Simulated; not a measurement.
# SiN+ (triplet): one geometry, many settings at distance Si1–N2 = 2.006 Å

What do other methods and options give for SiN+ (triplet) at this geometry, and how long do they take?

Computed with an electronic-structure code, Gaussian basis. Level: the settings change from run to run.

19 further runs of the same task are left out: 4 for a known fault of the program, 13 that didn't finish, 2 set aside as unsound or not needed. Runs told in other sessions of the task aren't counted.

## 1. The geometry

The geometry derives from a PBE0/def2-TZVP stationary point (not a proven minimum). One bond is set to the value named and the two fragments are kept rigid.

2 atoms, charge 1, spin multiplicity 3.

Atoms are counted from 1 here; the program's logs count them from 0.

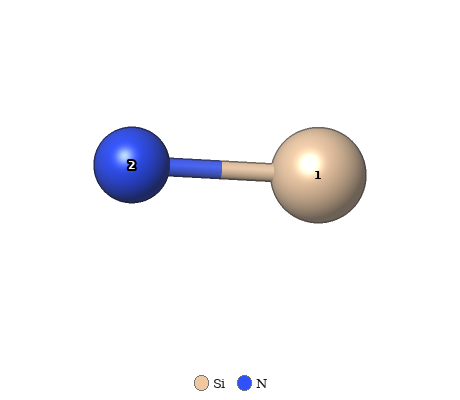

The geometry (silicon light orange, nitrogen blue); atoms are numbered from 1 in the order of the file.

## 2. NEVPT4(SD)(8,5)/6-31G

File in.yaml:

```yaml
crystal:
  periodic: [false, false, false]
  atoms:
    - {symbol: Si, position_ang: [0.000000, 0.000000, 0.000000]}
    - {symbol: N, position_ang: [0.000000, 0.000000, 2.006000]}
basis:
  gaussian: {orbitals: 6-31G}
total_charge: 1
magnetization: {spin_polarized: false, initial_magnetization: 2}
correlation: {method: fic_nevpt4_sd, electrons: valence, active_space: {window: {electrons: 8, orbitals: 5}}}
accuracy: high
```

Launch:

```
dft run in.yaml --threads 1 --pin off --events-out ev --progress --plain --max-ram 2393MiB
```

Output:

```text
Functional definition: HF
  name "HF"
  cite "Fock, Z. Phys. 61, 126 (1930) doi:10.1007/BF01340294"
  parent pbe
  exchange = exact_x
  correlation = 0
461 factors; integrals over basis functions are off by at most 3.0e-9 eV
mean field evaluation 1: about -9319.4980 eV, gradient 4.5e1 eV
mean field evaluation 2: about -9319.5602 eV, gradient 4.4e1 eV
mean field evaluation 4: about -9328.7792 eV, gradient 7.1e0 eV
mean field evaluation 8: about -9329.7056 eV, gradient 1.0e0 eV
mean field evaluation 16: about -9329.7516 eV, gradient 8.6e-5 eV
mean field evaluation 32: about -9331.0282 eV, gradient 2.5e-4 eV
mean field evaluation 64: about -9320.4557 eV, gradient 2.0e-6 eV
mean field evaluation 96: about -9329.7515 eV, gradient 1.4e-1 eV
mean field evaluation 128: about -9320.0668 eV, gradient 1.1e1 eV
mean field evaluation 160: about -9331.0274 eV, gradient 2.7e-1 eV
mean field evaluation 192: about -9329.7516 eV, gradient 6.8e-8 eV
mean field -9331.02818100 eV, -342.9089608536 hartree, gradient 1.4e-8 eV, S^2 2.000000; 10 other end points of the search recorded, 0 dependent functions left out
reference -9331.02818100 eV, -342.9089608536 hartree; 11, 9 occupied and 11, 13 virtual orbitals, 461 factors
state -9331.02818100 eV, -342.9089608536 hartree
state -9331.02818100 eV, -342.9089608536 hartree; corrected -9334.06632779 eV, -343.0206106888 hartree
Total energy: -9334.06632779 eV, -343.0206106888 hartree
```

It took 0.84 s on 1 thread of Arm Neoverse V1, shared host.

From the report: 2 determinants; active occupations 2.00, 2.00, 2.00, 1.00, 1.00.

## 3. NEVPT2(4,9)/6-31G

in.yaml: that of step 2 with these lines changed.

```diff
@@ -9,3 +9,2 @@
 magnetization: {spin_polarized: false, initial_magnetization: 2}
-correlation: {method: fic_nevpt4_sd, electrons: valence, active_space: {window: {electrons: 8, orbitals: 5}}}
-accuracy: high
+correlation: {method: sc_nevpt2, electrons: valence, active_space: {window: {electrons: 4, orbitals: 9}}}
```

The command is unchanged.

Output, shortened:

```text
Functional definition: HF
  name "HF"
  cite "Fock, Z. Phys. 61, 126 (1930) doi:10.1007/BF01340294"
  parent pbe
[...]
272 factors; integrals over basis functions are off by at most 1.3e-4 eV
[...]
mean field -9331.02814830 eV, -342.9089596521 hartree, gradient 3.0e-6 eV, S^2 2.000000; 12 other end points of the search recorded, 0 dependent functions left out
reference -9331.02814830 eV, -342.9089596521 hartree; 11, 9 occupied and 11, 13 virtual orbitals, 272 factors
state -9332.67864247 eV, -342.9696141940 hartree
state -9332.67864247 eV, -342.9696141940 hartree; corrected -9333.76010847 eV, -343.0093573363 hartree
Total energy: -9333.76010847 eV, -343.0093573363 hartree
```

Wall time 2.9 s (1 thread of Arm Neoverse V1, shared host).

From the report: 324 determinants; active occupations 1.92, 0.98, 0.98, 0.08, 0.02, 0.02, 0.00, 0.00, 0.00.

## 4. BCCD/cc-pVDZ

File in.yaml:

```yaml
crystal:
  periodic: [false, false, false]
  atoms:
    - {symbol: Si, position_ang: [0.000000, 0.000000, 0.000000]}
    - {symbol: N, position_ang: [0.000000, 0.000000, 2.006000]}
basis:
  gaussian: {orbitals: cc-pVDZ}
total_charge: 1
magnetization: {spin_polarized: false, initial_magnetization: 2}
hamiltonian: {xc: {name: B3LYP}}
correlation: {method: bccd, electrons: outside_noble_gas}
scf: {lower_state_search: full}
```

Same command.

Output, shortened:

```text
Functional definition: B3LYP
  name "B3LYP"
  cite "Stephens, Devlin, Chabalowski & Frisch, J. Phys. Chem. 98, 11623 (1994) doi:10.1021/j100096a001"
  cite "Becke, Phys. Rev. A 38, 3098 (1988) doi:10.1103/PhysRevA.38.3098"
  cite "Lee, Yang & Parr, Phys. Rev. B 37, 785 (1988) doi:10.1103/PhysRevB.37.785"
  cite "Vosko, Wilk & Nusair, Can. J. Phys. 58, 1200 (1980) doi:10.1139/p80-159"
[...]
321 factors; integrals over basis functions are off by at most 8.5e-4 eV
[...]
mean field -9354.26190974 eV, -343.7627846363 hartree, gradient 2.8e-7 eV, S^2 2.000000; 9 other end points of the search recorded, 0 dependent functions left out
[...]
unrestricted determinant -9332.52753190 eV, -342.9640609831 hartree, S^2 2.8805
6 core orbitals not correlated: weight in the atoms' cores, before any rotation towards them, 1.000 or more for the frozen orbitals, at most 0.000 for the correlated occupied ones
reference -9332.01861002 eV, -342.9453584489 hartree; 5, 3 occupied and 21, 23 virtual orbitals, 321 factors
second order -4.65752402 eV of doubles, -0.34538560 eV of singles
cycle   1  -5.26389181 eV  change   -2.7e-1 eV  update   1.1e-1
[...]
cycle  12  -5.61398592 eV  change   -2.7e-7 eV  update   6.7e-6
Total energy: -9337.63259594 eV, -343.1516686261 hartree
```

Wall time 3.7 s (1 thread of Arm Neoverse V1, shared host).

From the report: correlation -5.6140 eV; largest double amplitude 0.09.

## 5. BCCD on ROHF/aug-cc-pVDZ

File in.yaml:

```yaml
crystal:
  periodic: [false, false, false]
  atoms:
    - {symbol: Si, position_ang: [0.000000, 0.000000, 0.000000]}
    - {symbol: N, position_ang: [0.000000, 0.000000, 2.006000]}
basis:
  gaussian: {orbitals: aug-cc-pVDZ}
total_charge: 1
magnetization: {spin_polarized: false, initial_magnetization: 2}
correlation: {method: bccd, electrons: outside_noble_gas}
accuracy: high
```

Launched as before.

Output, shortened:

```text
Functional definition: HF
  name "HF"
  cite "Fock, Z. Phys. 61, 126 (1930) doi:10.1007/BF01340294"
  parent pbe
[...]
900 factors; integrals over basis functions are off by at most 3.1e-9 eV
[...]
mean field -9332.63856793 eV, -342.9681414818 hartree, gradient 7.5e-9 eV, S^2 2.000000; 6 other end points of the search recorded, 0 dependent functions left out
[...]
determinant -9332.63856793 eV, -342.9681414818 hartree, with singles and doubles -9338.07305392 eV, -343.1678551584 hartree
determinant -9331.23224658 eV, -342.9164601254 hartree, with singles and doubles -9337.29108063 eV, -343.1391181698 hartree
6 core orbitals not correlated: weight in the atoms' cores, before any rotation towards them, 1.000 or more for the frozen orbitals, at most 0.000 for the correlated occupied ones
reference -9332.63856793 eV, -342.9681414818 hartree; 5, 3 occupied and 39, 41 virtual orbitals, 900 factors
second order -4.36728900 eV of doubles, -0.10023576 eV of singles
cycle   1  -5.41617486 eV  change   -1.7e-1 eV  update   2.6e-2
[...]
cycle  26  -5.42462495 eV  change  -2.3e-10 eV  update  9.3e-10
Total energy: -9338.06319288 eV, -343.1674927719 hartree
```

Wall time 6.5 s (1 thread of Arm Neoverse V1, shared host).

From the report: correlation -5.4246 eV; largest double amplitude 0.06.

## 6. BCCD/aug-cc-pVDZ

File in.yaml:

```yaml
crystal:
  periodic: [false, false, false]
  atoms:
    - {symbol: Si, position_ang: [0.000000, 0.000000, 0.000000]}
    - {symbol: N, position_ang: [0.000000, 0.000000, 2.006000]}
basis:
  gaussian: {orbitals: aug-cc-pVDZ}
total_charge: 1
magnetization: {spin_polarized: true, initial_magnetization: 2}
hamiltonian: {xc: {name: r2SCAN}}
correlation: {method: bccd, electrons: valence}
output: {forces: true}
```

The command is unchanged.

Output, shortened:

```text
Functional definition: r2SCAN
  name "r2SCAN"
  cite "Furness, Kaplan, Ning, Perdew & Sun, J. Phys. Chem. Lett. 11, 8208 (2020) doi:10.1021/acs.jpclett.0c02405"
  cite "Furness, Kaplan, Ning, Perdew & Sun, J. Phys. Chem. Lett. 11, 9248 (2020) doi:10.1021/acs.jpclett.0c03077"
  parent r2scan
[...]
510 factors; integrals over basis functions are off by at most 9.9e-4 eV
[...]
mean field -9352.21236167 eV, -343.6874651343 hartree, gradient 4.7e-6 eV, S^2 2.013733; 8 other end points of the search recorded, 0 dependent functions left out
6 core orbitals not correlated: weight in the atoms' cores, before any rotation towards them, 1.000 or more for the frozen orbitals, at most 0.000 for the correlated occupied ones
reference -9332.34784475 eV, -342.9574576019 hartree; 5, 3 occupied and 39, 41 virtual orbitals, 510 factors
second order -4.79087228 eV of doubles, -0.29143297 eV of singles
cycle   1  -5.31833761 eV  change   -2.5e-1 eV  update   1.1e-1
[...]
cycle  18  -5.67478854 eV  change   -3.7e-9 eV  update   1.2e-7
[...]
Total energy: -9338.02263329 eV, -343.1660022344 hartree
Atom 0 at     0.000000     0.000000     0.000000 Å, force     0.000000     0.000000     2.016121 eV/Å
Atom 1 at     0.000000     0.000000     2.006000 Å, force    -0.000000    -0.000000    -2.016121 eV/Å
Dipole moment:     0.000000    -0.000000    -0.692767 e Å
```

It took 17 s on 1 thread of Arm Neoverse V1, shared host.

From the report: ⟨S²⟩ of the determinant 2.014 (pure triplet: 2.00); correlation -5.6748 eV; largest double amplitude 0.06.

## 7. CCSDT(Q)/cc-pVDZ

File in.yaml:

```yaml
crystal:
  periodic: [false, false, false]
  atoms:
    - {symbol: Si, position_ang: [0.000000, 0.000000, 0.000000]}
    - {symbol: N, position_ang: [0.000000, 0.000000, 2.006000]}
basis:
  gaussian: {orbitals: cc-pVDZ}
total_charge: 1
magnetization: {spin_polarized: true, initial_magnetization: 2}
hamiltonian: {xc: {name: r2SCAN}, pseudopotentials: {relativity: scalar}}
correlation: {method: ccsdt_q, electrons: outside_noble_gas, diis_vectors: 12}
output: {forces: true}
```

Launched as before.

Output, shortened:

```text
Functional definition: r2SCAN
  name "r2SCAN"
  cite "Furness, Kaplan, Ning, Perdew & Sun, J. Phys. Chem. Lett. 11, 8208 (2020) doi:10.1021/acs.jpclett.0c02405"
  cite "Furness, Kaplan, Ning, Perdew & Sun, J. Phys. Chem. Lett. 11, 9248 (2020) doi:10.1021/acs.jpclett.0c03077"
  parent r2scan
[...]
572 factors; integrals over basis functions are off by at most 1.1e-7 eV
[...]
mean field -9367.58463460 eV, -344.2523857448 hartree, gradient 5.1e-7 eV, S^2 2.014028; 6 other end points of the search recorded, 0 dependent functions left out
6 core orbitals not correlated: weight in the atoms' cores, before any rotation towards them, 1.000 or more for the frozen orbitals, at most 0.000 for the correlated occupied ones
reference -9347.68180557 eV, -343.5209702685 hartree; 5, 3 occupied and 21, 23 virtual orbitals, 572 factors
second order -4.63910565 eV of doubles, -0.30003581 eV of singles
cycle   1  -5.12256649 eV  change   -2.0e-1 eV  update   1.2e-1
[...]
cycle  22  -5.73213236 eV  change    2.1e-7 eV  update   1.7e-7
perturbative correction -0.02162667 eV, -0.0007947656 hartree
[...]
Total energy: -9353.43556460 eV, -343.7324170129 hartree
Relativity: scalar
Atom 0 at     0.000000     0.000000     0.000000 Å, force    -0.000000    -0.000000     1.830482 eV/Å
Atom 1 at     0.000000     0.000000     2.006000 Å, force    -0.000000     0.000000    -1.830482 eV/Å
Dipole moment:     0.000000     0.000000    -0.640088 e Å
```

Run time: 38 s. Hardware: 1 thread of Arm Neoverse V1, shared host; peak memory 0.38 GiB.

From the report: ⟨S²⟩ of the determinant 2.014 (pure triplet: 2.00); correlation -5.7538 eV; T1 0.018; largest double amplitude 0.10. The orbitals are Kohn-Sham ones, so correlation energy and T1 don't compare with those on Hartree-Fock orbitals.

## 8. The runs in one table

```tsv
level	correlated	functions	energy (eV)	time
NEVPT4(SD)(8,5)/6-31G	valence	22	-9334.0663	0.84 s
NEVPT2(4,9)/6-31G	valence	22	-9333.7601	2.9 s
BCCD/cc-pVDZ (on B3LYP orbitals)	outside noble gas	32	-9337.6326	3.7 s
BCCD on ROHF/aug-cc-pVDZ	outside noble gas	50	-9338.0632	6.5 s
BCCD/aug-cc-pVDZ (on r2SCAN orbitals)	valence	50	-9338.0226	17 s
CCSDT(Q)/cc-pVDZ (on r2SCAN orbitals, relativity set)	outside noble gas	32	-9353.4356	38 s
```

## 9. Outcome

| quantity | value |
| --- | --- |
| runs | 6 |
| quickest | NEVPT4(SD)(8,5)/6-31G, 0.84 s |
| slowest | CCSDT(Q)/cc-pVDZ (on r2SCAN orbitals, relativity set), 38 s |

**Reading.** Total energies in different bases, with other cores or another treatment of relativity can't be set against each other. CCSDT(Q)/cc-pVDZ (on r2SCAN orbitals, relativity set) took 45 times as long as NEVPT4(SD)(8,5)/6-31G; the jobs differ in more than the method.
